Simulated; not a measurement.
## Collinear magnetic orders of CeNi2As2

A self-consistent run ends on one state, which hangs on the start. Several orders of CeNi2As2 are therefore started and their energies compared.

Method: PBE with U = 6 eV on Ce f; plane-wave spin-polarised DFT, collinear, default PAW files, self-consistent single point.

In doubt: a part-filled 4f shell, where there is one, can sit in one of many states, so energies may not be the lowest and differences between runs may mislead.

## 1. Set-up

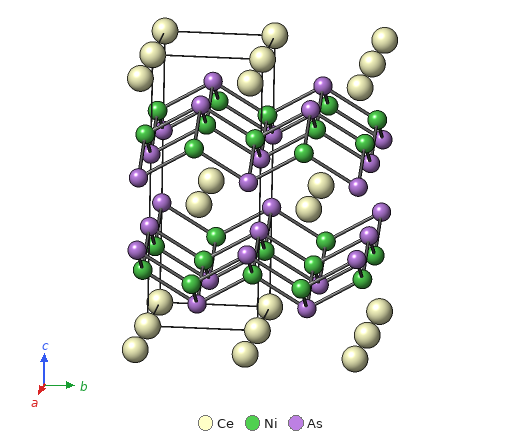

The cell as given, slightly off an axis (cerium light yellow, nickel green, arsenic purple). 2×2×1 cells are drawn. This picture shows the conventional cell, with its axes. Some periodic images of atoms are drawn too.

## 2. Start 1: ferro +++

The first start has every moment pointing the same way.

Input file input.yaml:

```yaml
crystal:
  lattice:
    - [-2.0071461965, 2.0071461965, 5.046394377]
    - [2.0071461965, -2.0071461965, 5.046394377]
    - [2.0071461965, 2.0071461965, -5.046394377]
  atoms:
    - { symbol: Ce, position: [0.0, 0.0, 0.0], spin: 1.0 }
    - { symbol: Ni, position: [0.25, 0.75, 0.5], spin: 1.0 }
    - { symbol: Ni, position: [0.75, 0.25, 0.5], spin: 1.0 }
    - { symbol: As, position: [0.63343884, 0.63343884, 0.0] }
    - { symbol: As, position: [0.36656116, 0.36656116, 0.0] }
magnetization:
  spin_polarized: true
kpoints:
  mp_grid: { grid: [14, 14, 14] }
hamiltonian:
  xc: pbe
  hubbard: { sites: [{ species: Ce, l: f, u_eff: 6.0 }] }
scf:
  occupations: { method: fermi_dirac, width: 0.05 }
checkpoint:
  write: ground.run
  compress: false
  write_wavefunctions: false
  write_every: 100000
```

Launch:

```
dft run input.yaml --threads 4 --pin off --max-ram 8192MiB --backend cpu --events-out ev --progress --plain --runs-dir out
```

Numbers of over 12 decimals in the logs are rounded to 6 here.

Output:

```text
basis.fft_grid_basis auto: the FFT boxes are laid along the combinations [[1, 0, 1], [0, 1, 1], [0, 0, 1]] of the cell's own vectors, 4.014, 4.014 and 5.790 Å long. The dense box has 27×27×40 points. Along the cell's own vectors, as sized, it would have 40×40×40, 2.19 times as many. Of the 16 symmetry operations that the crystal satisfies within crystal.symmetry.tolerance (time reversal apart; of a slab, those that k [...]
Ce: projections on atomic orbitals take those of the free atom [Kr 4d10] 4f1 5s2 5p6 5d1 6s2, of charge +0.00 (hamiltonian.pseudopotentials.projection_atoms); the dataset's partial waves leave at most 1.4e-5 of an orbital's norm unspanned inside its sphere
Ni: projections on atomic orbitals take those of the free atom [Ne] 3s2 3p6 3d8 4s2, of charge +0.00 (hamiltonian.pseudopotentials.projection_atoms); the dataset's partial waves leave at most 1.6e-6 of an orbital's norm unspanned inside its sphere
As: projections on atomic orbitals take those of the free atom [Ar] 3d10 4s2 4p3, of charge +0.00 (hamiltonian.pseudopotentials.projection_atoms); the dataset's partial waves leave at most 1.7e-6 of an orbital's norm unspanned inside its sphere
Engine: dft, aarch64-unknown-linux-gnu
Pseudopotentials: kind: paw
Pseudopotential: Ce, paw, valence charge 12, recommended cutoff 420 eV (normal), Ce.paw
Pseudopotential: Ni, paw, valence charge 18, recommended cutoff 420 eV (normal), Ni.paw
Pseudopotential: As, paw, valence charge 15, recommended cutoff 420 eV (normal), As.paw
Functional definition: PBE
  parameter kappa = 0.804
  parameter beta = 0.066725
  exchange = pbe_x(kappa = kappa, mu = beta*pi^2/3)
  correlation = pbe_c(beta = beta)
Crystal: 5 atoms, lattice volume = 81.320 Å³
Basis set: ecut = 420 eV, 1621 PW (Γ), FFT grids on a1+a3, a2+a3, a3
Bands: 55, of which v1, the nominal top of the filled ones, is band 39 counted from 1 (38 counted from 0)
Symmetry: 16 space group operations
Space group: I4/mmm (ITA 139), of the structure as read, at distance tolerance 4.3e-5 Å
Magnetic group: BNS 139.531 (UNI 1191), of the structure as read, at distance tolerance 4.3e-5 Å
k-points: 244 of 2744
Non-local potential: Ce, projectors of the file, l = 0: 3, l = 1: 2, l = 2: 2, l = 3: 3
Non-local potential: Ni, projectors of the file, l = 0: 3, l = 1: 2, l = 2: 3, l = 3: 1
Non-local potential: As, projectors of the file, l = 0: 2, l = 1: 2, l = 2: 3, l = 3: 1
PAW form: soft (Blöchl's): semilocal exchange-correlation on the pseudo side does not see the compensation charge
PAW one-centre angular grid: Ce, 590 points (default); XC on 64 Gauss nodes
PAW one-centre angular grid: Ni, 590 points (default); XC on 64 Gauss nodes
PAW one-centre angular grid: As, 590 points (default); XC on 64 Gauss nodes
Initial density: superposition of atomic densities (chi_scale 0.1, normalization cell, long waves kept (reshape's long-wave potential 0.00 eV rms))
Starting moments: Σ|m| = 2 μB on 2 of 5 sites
Initial wavefunctions: pseudopotential atomic-orbital guess
Functional: x = pbe(κ = 0.804, μ = 0.219515), c = pbe(β = 0.066725)
SCF iter   1: F=—  HF=-27971.391901 eV  |F-HF|=—  |Δ(HF+E_count)|=         —  Δρ=1.09e-1 (↑3.48e-2 ↓1.09e-1)  dr2=6.17e0  dr2_m=2.61e0  M=1.296 μB ∫|m|=1.445 μB  β_m=0.30  ethr=3.10e-3  ⟨swp⟩=5.5  Hψ=93967  notcnv=0  defer=90
preconditioner: auto → Kerker (q_TF=auto, 2.709 Å⁻¹)  [metal: Δε(μ)=0.001 eV  Ē_g=10.242 eV  σ=0.050 eV  W_gap=0.01  n_scr=32 (ndim 8)  ℏωp=26.0 eV  f_vac=0.001  D(μ)=2.97/eV (n_scr^D=32)]
spin=Collinear: Kerker preconditioning applied to the charge; magnetization (m = ρ↑ − ρ↓) channel mixes plain (no charge-response kernel on spin).
SCF iter   2: F=—  HF=-27970.749724 eV  |F-HF|=—  |Δ(HF+E_count)|=   6.42e-1  Δρ=5.91e-2 (↑4.78e-2 ↓5.91e-2)  dr2=1.44e0  dr2_m=1.31e0  M=1.336 μB ∫|m|=1.467 μB  β_m=0.44  ethr=3.10e-3  ⟨swp⟩=2.5  Hψ=44130  notcnv=0
SCF iter   3: F=—  HF=-27970.638941 eV  |F-HF|=—  |Δ(HF+E_count)|=   1.11e-1  Δρ=6.17e-2 (↑1.12e-2 ↓6.17e-2)  dr2=3.14e0  dr2_m=5.87e-1  M=1.163 μB ∫|m|=1.272 μB  β_m=0.48  ethr=1.84e-3  ⟨swp⟩=3.0  Hψ=54232  notcnv=0  defer=1
SCF iter   4: F=—  HF=-27970.332928 eV  |F-HF|=—  |Δ(HF+E_count)|=   3.06e-1  Δρ=9.64e-3 (↑9.64e-3 ↓5.73e-3)  dr2=3.83e-2  dr2_m=3.26e-2  M=1.054 μB ∫|m|=1.129 μB  β_m=0.74  ethr=1.84e-3  ⟨swp⟩=3.0  Hψ=52290  notcnv=0
SCF iter   5: F=—  HF=-27970.354507 eV  |F-HF|=—  |Δ(HF+E_count)|=   2.16e-2  Δρ=5.98e-3 (↑5.98e-3 ↓5.15e-3)  dr2=7.80e-2  dr2_m=4.36e-4  M=1.007 μB ∫|m|=1.052 μB  β_m=0.80  ethr=4.91e-5  ⟨swp⟩=2.5  Hψ=58176  notcnv=0
SCF iter   6: F=—  HF=-27970.345176 eV  |F-HF|=—  |Δ(HF+E_count)|=   9.33e-3  Δρ=9.16e-4 (↑6.23e-4 ↓9.16e-4)  dr2=1.58e-3  dr2_m=3.87e-5  M=1.002 μB ∫|m|=1.055 μB  β_m=0.71  ethr=4.91e-5  ⟨swp⟩=2.3  Hψ=48170  notcnv=0
SCF iter   7: F=—  HF=-27970.346125 eV  |F-HF|=—  |Δ(HF+E_count)|=   9.49e-4  Δρ=5.36e-4 (↑4.78e-4 ↓5.36e-4)  dr2=5.40e-4  dr2_m=8.52e-6  M=1.010 μB ∫|m|=1.057 μB  β_m=0.85  ethr=2.03e-6  ⟨swp⟩=2.0  Hψ=44091  notcnv=0
SCF iter   8: F=—  HF=-27970.346200 eV  |F-HF|=—  |Δ(HF+E_count)|=   7.50e-5  Δρ=3.22e-4 (↑2.87e-4 ↓3.22e-4)  dr2=2.06e-4  dr2_m=1.27e-6  M=1.012 μB ∫|m|=1.059 μB  β_m=0.80  ethr=6.92e-7  ⟨swp⟩=1.7  Hψ=36322  notcnv=0
Symmetry: 8 space group operations
k-points: 428 of 2744
Initial density: handed on by an earlier stage of this run
Starting moments: Σ|m| = 2 μB on 2 of 5 sites; this step starts from the density that it was given
SCF iter   1: F=—  HF=-27970.360401 eV  |F-HF|=—  |Δ(HF+E_count)|=         —  Δρ=1.47e-2 (↑1.47e-2 ↓6.89e-4)  dr2=3.44e-2  dr2_m=4.31e-2  M=1.009 μB ∫|m|=1.079 μB  ethr=1.28e-6  ⟨swp⟩=7.8  Hψ=269566  notcnv=0  defer=1007
iteration 1: the SCF starts in the orbital order of the open f shells that the search before it chose, by its bands or by converging an SCF in each of two, with that order's moments; no other order was found more than 0.2 meV higher (one found slightly lower counts as degenerate)
preconditioner: auto → Kerker (q_TF=auto, 2.709 Å⁻¹)  [metal: Δε(μ)=0.000 eV  Ē_g=9.506 eV  σ=0.050 eV  W_gap=0.00  n_scr=32 (ndim 8)  ℏωp=26.0 eV  f_vac=0.002  D(μ)=2.15/eV (n_scr^D=10)]
spin=Collinear: Kerker preconditioning applied to the charge; magnetization (m = ρ↑ − ρ↓) channel mixes plain (no charge-response kernel on spin).
SCF iter   2: F=—  HF=-27970.366288 eV  |F-HF|=—  |Δ(HF+E_count)|=         —  Δρ=9.51e-4 (↑7.78e-4 ↓9.51e-4)  dr2=1.07e-3  dr2_m=1.62e-4  M=1.009 μB ∫|m|=1.093 μB  β_m=0.30  ethr=1.28e-6  ⟨swp⟩=3.3  Hψ=116047  notcnv=1
Mixer restart at iter 2: flushing history
SCF iter   3: F=—  HF=-27970.366308 eV  |F-HF|=—  |Δ(HF+E_count)|=   2.02e-5  Δρ=7.37e-4 (↑3.12e-4 ↓7.37e-4)  dr2=4.38e-4  dr2_m=9.09e-5  M=1.008 μB ∫|m|=1.094 μB  β_m=0.30  ethr=1.28e-6  ⟨swp⟩=2.0  Hψ=56848  notcnv=0
SCF iter   4: F=—  HF=-27970.366325 eV  |F-HF|=—  |Δ(HF+E_count)|=   1.73e-5  Δρ=4.93e-4 (↑2.36e-4 ↓4.93e-4)  dr2=1.36e-4  dr2_m=5.84e-5  M=1.008 μB ∫|m|=1.095 μB  β_m=0.41  ethr=5.62e-7  ⟨swp⟩=2.0  Hψ=53351  notcnv=0
SCF iter   5: F=—  HF=-27970.366384 eV  |F-HF|=—  |Δ(HF+E_count)|=   5.88e-5  Δρ=2.14e-4 (↑7.37e-5 ↓2.14e-4)  dr2=3.01e-5  dr2_m=1.03e-5  M=1.008 μB ∫|m|=1.096 μB  β_m=0.57  ethr=1.75e-7  ⟨swp⟩=2.0  Hψ=70956  notcnv=0
SCF iter   6: F=—  HF=-27970.366396 eV  |F-HF|=—  |Δ(HF+E_count)|=   1.22e-5  Δρ=4.11e-5 (↑4.11e-5 ↓3.37e-5)  dr2=2.91e-6  dr2_m=1.85e-7  M=1.008 μB ∫|m|=1.097 μB  β_m=0.78  ethr=3.86e-8  ⟨swp⟩=2.0  Hψ=74101  notcnv=0
SCF iter   7: F=—  HF=-27970.366396 eV  |F-HF|=—  |Δ(HF+E_count)|=   5.20e-8  Δρ=5.47e-6 (↑5.47e-6 ↓3.63e-6)  dr2=6.04e-8  dr2_m=3.95e-9  M=1.008 μB ∫|m|=1.098 μB  β_m=0.89  ethr=3.73e-9  ⟨swp⟩=2.0  Hψ=65654  notcnv=0
SCF iter   8: F=-27970.366396 eV  HF=-27970.366397 eV  |F-HF|=4.88e-8  |Δ(HF+E_count)|=   8.79e-8  Δρ=5.40e-6 (↑5.40e-6 ↓4.27e-6)  dr2=5.33e-8  dr2_m=2.14e-9  M=1.007 μB ∫|m|=1.098 μB  ethr=7.75e-11  ⟨swp⟩=2.0  Hψ=143211  notcnv=0
SCF 1 converged in 8 iterations: F = -27970.366396 eV  dr2 = 5.33e-8
  greatest PAW one-centre occupation: 1.001 electrons in one spin orbital (limit 2), on the Ni atom at site 2 (counted from 0), in its partial waves of l = 1
SCF converged after 16 iterations (8 of them in the search for the orbital order of the open f shells)
Magnetization: 1.0075 μB (39.5037 up, 38.4963 down)
Absolute magnetization: 1.0807 μB (∫|ρ↑−ρ↓|, with the PAW one-centre terms)
Spin contamination: 0.0569 ħ² per cell (⟨S²⟩ above its minimum at these occupations)
Per-site moments (μB) at R_I (Å): [(0.988634, 1.296003), (-0.00756244, 0.959683), (-0.00756244, 0.959683), (-0.00406401, 0.959683), (-0.00406401, 0.959683)]
Free energy (F): -27970.366396 eV
Harris-Foulkes:  -27970.366397 eV  (|F-HF|=4.88e-8)
Internal energy: -27970.347890 eV  (E = F + TS)
E sigma→0 (E₀):  -27970.357143 eV
Entropy (-TS):   -0.018507 eV (-3.701 meV/atom)
Fermi energy:    16.525507 eV
--- Per-component energies (eV) ---
  E_band       = -915.697486
  E_kinetic    = 1153.870204
  E_local      = -12536.276415  (includes V_loc(G=0)·N_el)
  E_nonlocal   = -96.938148
  E_hartree    = 5884.899963
  E_xc         = -555.057310
  E_vxc        = -630.415036  (∫ρ·V_xc dr)
  E_hubbard    = 0.285746  (on-site DFT+U / exact-exchange correction)
  E_vhub       = -2.663707  (the Hubbard potential's part of the band-sum identity)
  E_paw        = -12421.499876  (= ΣΔE_a)
  E_vpaw       = -573.051991  (= ΣTr[D̂ρ^β])
  E_aug_tail   = 0.001101  (compensation charges beyond the density's cutoff)
  E_ewald      = -9399.633153
  E_smearing   = -0.018507  (= −TS)
  E_closure    = 0.000000  (closes the sum)
  Σ components = -27970.366396   (vs F -27970.366396, Δ=0.00e0)
--- Band table (eV; the first three rows and the last of 856) ---
  k-point 0 ↑: bands = [... 35 lower, 14.8743, 15.0142, 15.3070, 15.6290, 17.2549, 17.5410, 18.9238, 19.2351, ... 12 higher]
  k-point 1 ↑: bands = [... 35 lower, 14.8566, 14.9643, 15.3281, 15.6765, 16.8637, 17.6038, 19.1245, 19.4366, ... 12 higher]
  k-point 2 ↑: bands = [... 35 lower, 14.7869, 14.8506, 15.3811, 15.7523, 16.2317, 18.0903, 19.2110, 19.4955, ... 12 higher]
  k-point 427 ↓: bands = [... 35 lower, 15.6230, 15.6787, 16.5013, 16.8650, 18.1899, 18.2248, 18.8123, 19.3756, ... 12 higher]
Occupation matrices written to <dir>
```

Run time: 5.8 min. Hardware: 4 threads of Arm Neoverse N1, shared host; peak memory 2.9 GiB.

Site moment by atom:

| atom | site moment (μB) |
| --- | --- |
| Ce1 | 0.989 |
| Ni2 | -0.008 |
| Ni3 | -0.008 |
| As4 | -0.004 |
| As5 | -0.004 |

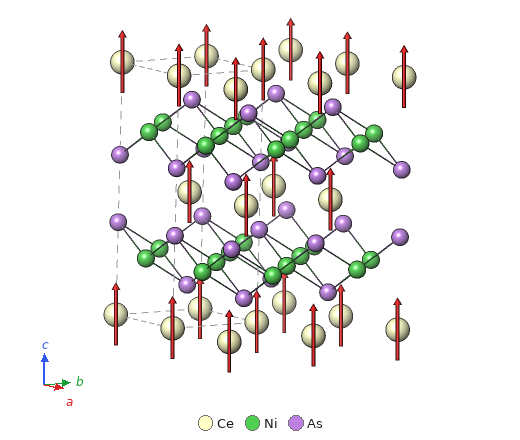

Site moment as arrows, the longest 0.989 μB. Up and down stand for the sign. Arrows give size and sign along the axis of quantisation, drawn up and down the page. 2×2×1 conventional cells are drawn. Some periodic images of atoms are drawn too.

The run ends ferromagnetic, with moments up to 0.989 μB; some typed moments fell under 0.15 μB.

## 3. Run 2 (antiferro q=(0,1/2,0) +−−++−)

Wavevectors q are in fractions of the reciprocal vectors of the first cell as typed.

Now an order with opposed moments, at the same cutoff and smearing.

The shells start from the occupation matrices of the lowest run so far, in the hope that the orders share one orbital state.

The cell is doubled to 10 atoms to hold this order.

Input file input.yaml:

```yaml
crystal:
  lattice:
    - [-2.0071461965, 2.0071461965, 5.046394377]
    - [4.014292393, -4.014292393, 10.092788754]
    - [2.0071461965, 2.0071461965, -5.046394377]
  atoms:
    - { symbol: Ce, position: [0.0, 0.0, 0.0], spin: 1.0 }
    - { symbol: Ce, position: [0.0, 0.5, 0.0], spin: -1.0 }
    - { symbol: Ni, position: [0.25, 0.375, 0.5], spin: -1.0 }
    - { symbol: Ni, position: [0.25, 0.875, 0.5], spin: 1.0 }
    - { symbol: Ni, position: [0.75, 0.125, 0.5], spin: 1.0 }
    - { symbol: Ni, position: [0.75, 0.625, 0.5], spin: -1.0 }
    - { symbol: As, position: [0.63343884, 0.31671942, 0.0] }
    - { symbol: As, position: [0.63343884, 0.81671942, 0.0] }
    - { symbol: As, position: [0.36656116, 0.18328058, 0.0] }
    - { symbol: As, position: [0.36656116, 0.68328058, 0.0] }
magnetization:
  spin_polarized: true
kpoints:
  mp_grid: { grid: [14, 7, 14] }
hamiltonian:
  xc: pbe
  hubbard:
    occupation_matrices:
      a0_more:
        matrix:
          - [0.0063, 0.0, 0.0, 0.0001, 0.0, 0.0, 0.0]
          - [0.0, 0.6144, 0.0, 0.0, 0.0, 0.4793, 0.0]
          - [0.0, 0.0, 0.0074, 0.0, 0.0, 0.0, -0.0017]
          - [0.0001, 0.0, 0.0, 0.0096, 0.0, 0.0, 0.0]
          - [0.0, 0.0, 0.0, 0.0, 0.0093, 0.0, 0.0]
          - [0.0, 0.4793, 0.0, 0.0, 0.0, 0.3815, 0.0]
          - [0.0, 0.0, -0.0017, 0.0, 0.0, 0.0, 0.0054]
      a0_less:
        matrix:
          - [0.0059, 0.0, 0.0, 0.0, 0.0, 0.0, 0.0]
          - [0.0, 0.0058, 0.0, 0.0, 0.0, 0.0007, 0.0]
          - [0.0, 0.0, 0.0064, 0.0, 0.0, 0.0, -0.0014]
          - [0.0, 0.0, 0.0, 0.0084, 0.0, 0.0, 0.0]
          - [0.0, 0.0, 0.0, 0.0, 0.0087, 0.0, 0.0]
          - [0.0, 0.0007, 0.0, 0.0, 0.0, 0.0046, 0.0]
          - [0.0, 0.0, -0.0014, 0.0, 0.0, 0.0, 0.0049]
    sites:
      - { site: 0, l: f, u_eff: 6.0, starting_ns: [{ spin: up, occupation_matrix: a0_more }, { spin: down, occupation_matrix: a0_less }] }
      - { site: 1, l: f, u_eff: 6.0, starting_ns: [{ spin: up, occupation_matrix: a0_less }, { spin: down, occupation_matrix: a0_more }] }
scf:
  occupations: { method: fermi_dirac, width: 0.05 }
  lower_state_search: "off"
checkpoint:
  write: ground.run
  compress: false
  write_wavefunctions: false
  write_every: 100000
```

Output:

```text
[...]
Crystal: 10 atoms, lattice volume = 162.641 Å³
Basis set: ecut = 420 eV, 3193 PW (Γ), FFT grids on a1+a3, a2+2a3, a3
Bands: 98, of which v1, the nominal top of the filled ones, is band 78 counted from 1 (77 counted from 0)
Symmetry: 4 space group operations
[...]
k-points: 372 of 1372
[...]
Starting moments: Σ|m| = 6 μB on 6 of 10 sites
Starting magnetic order: antiferromagnet; a translation exchanges its spin sublattices: spin-degenerate at every k-point
[...]
SCF iter   1: F=—  HF=-55943.002549 eV  |F-HF|=—  |Δ(HF+E_count)|=         —  Δρ=1.01e-1 (↑1.01e-1 ↓1.01e-1)  dr2=3.60e1  dr2_m=5.19e0  M=0.000 μB ∫|m|=1.353 μB  β_m=0.30  ethr=3.10e-3  ⟨swp⟩=5.6  Hψ=139115  notcnv=0  defer=1275
[...]
SCF iter   7: F=—  HF=-55940.665867 eV  |F-HF|=—  |Δ(HF+E_count)|=   4.66e-2  Δρ=1.32e-2 (↑1.32e-2 ↓1.32e-2)  dr2=8.51e-3  dr2_m=2.56e-1  M=0.000 μB ∫|m|=2.576 μB  β_m=0.30  ethr=4.62e-6  ⟨swp⟩=3.0  Hψ=66274  notcnv=0  defer=4496
[...]
spin-set hold released at iteration 7 (site moments contracting): the magnetisation degrees of freedom join the quasi-Newton model from the next iteration; the mixer history was flushed
SCF iter   8: F=—  HF=-55940.691468 eV  |F-HF|=—  |Δ(HF+E_count)|=   2.56e-2  Δρ=1.06e-2 (↑1.06e-2 ↓1.06e-2)  dr2=6.21e-4  dr2_m=1.68e-1  M=0.000 μB ∫|m|=2.503 μB  β_m=0.59  ethr=4.62e-6  ⟨swp⟩=2.6  Hψ=55064  notcnv=0  defer=4487
[...]
SCF iter  17: F=-55940.732781 eV  HF=-55940.732781 eV  |F-HF|=3.41e-8  |Δ(HF+E_count)|=   1.36e-7  Δρ=3.26e-6 (↑3.26e-6 ↓3.26e-6)  dr2=4.54e-8  dr2_m=3.66e-9  M=0.000 μB ∫|m|=2.175 μB  ethr=1.86e-11  ⟨swp⟩=2.7  Hψ=116311  notcnv=0
SCF 1 converged in 17 iterations: F = -55940.732781 eV  dr2 = 4.54e-8
[...]
SCF converged after 17 iterations
Magnetization: 0.0000 μB (78.0000 up, 78.0000 down)
Absolute magnetization: 2.1446 μB (∫|ρ↑−ρ↓|, with the PAW one-centre terms)
[...]
Per-site moments (μB) at R_I (Å): [(0.989588, 1.296003), (-0.989588, 1.296003), (-0.00164358, 0.959683), (0.00164358, 0.959683), (0.00164358, 0.959683), (-0.00164358, 0.959683), (-4.1362802480459844e-5, 0.959683), (4.136280248046476e-5, 0.959683), (4.1362802480407484e-5, 0.959683), (-4.1362802480364834e-5, 0.959683)]
Free energy (F): -55940.732781 eV
[...]
Internal energy: -55940.695853 eV  (E = F + TS)
E sigma→0 (E₀):  -55940.714317 eV
Entropy (-TS):   -0.036928 eV (-3.693 meV/atom)
Fermi energy:    16.525222 eV
[...]
--- Specified on-site occupations, and those of the state reported ---
  electrons in the specified blocks: 2.1572 specified, 2.1570 found
  site 1 (l=f) ↓: largest change of an orbital's occupation 0.0011; electrons 1.0339 specified, 1.0339 found; spectral distance 0.0002
  site 0 (l=f) ↑: largest change of an orbital's occupation 0.0011; electrons 1.0339 specified, 1.0339 found; spectral distance 0.0002
[...]
Occupation matrices written to <dir>
```

Elapsed: 7.2 min, on 4 threads; peak memory 6.9 GiB.

Site moment by atom:

| atom | site moment (μB) |
| --- | --- |
| Ce1 | 0.990 |
| Ce2 | -0.990 |
| Ni3 | -0.002 |
| Ni4 | 0.002 |
| Ni5 | 0.002 |
| Ni6 | -0.002 |
| As7 | 0.000 |
| As8 | 0.000 |
| As9 | 0.000 |
| As10 | 0.000 |

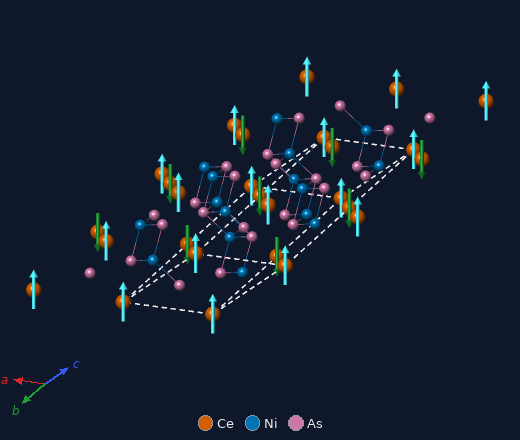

Site moment as arrows, the longest 0.990 μB. Up and down stand for the sign. Arrows give size and sign along the axis of quantisation, drawn up and down the page. The two directions have two colours. 2×1×2 cells are drawn. Some periodic images of atoms are drawn too.

The run ends antiferromagnetic, with moments up to 0.990 μB; some typed moments fell under 0.15 μB.

[end of part 1 of 2]

[Logs and program files are shortened in this print: banners, set-up blocks, solver, clock and traceback lines can be left out without a mark of their own.]

[Logs are printed without paths, hosts, clocks, repeated set-up lines and the standing remarks that a program may print on its own settings, such as how far it seeks lower states.]

[Hosts, paths, dates, database ids (printed as entryN), source tags and the programs' standing remarks are cut or masked in the printed files.]

[Where a cell is said to come from a database of computed structures, the database is the Materials Project.]
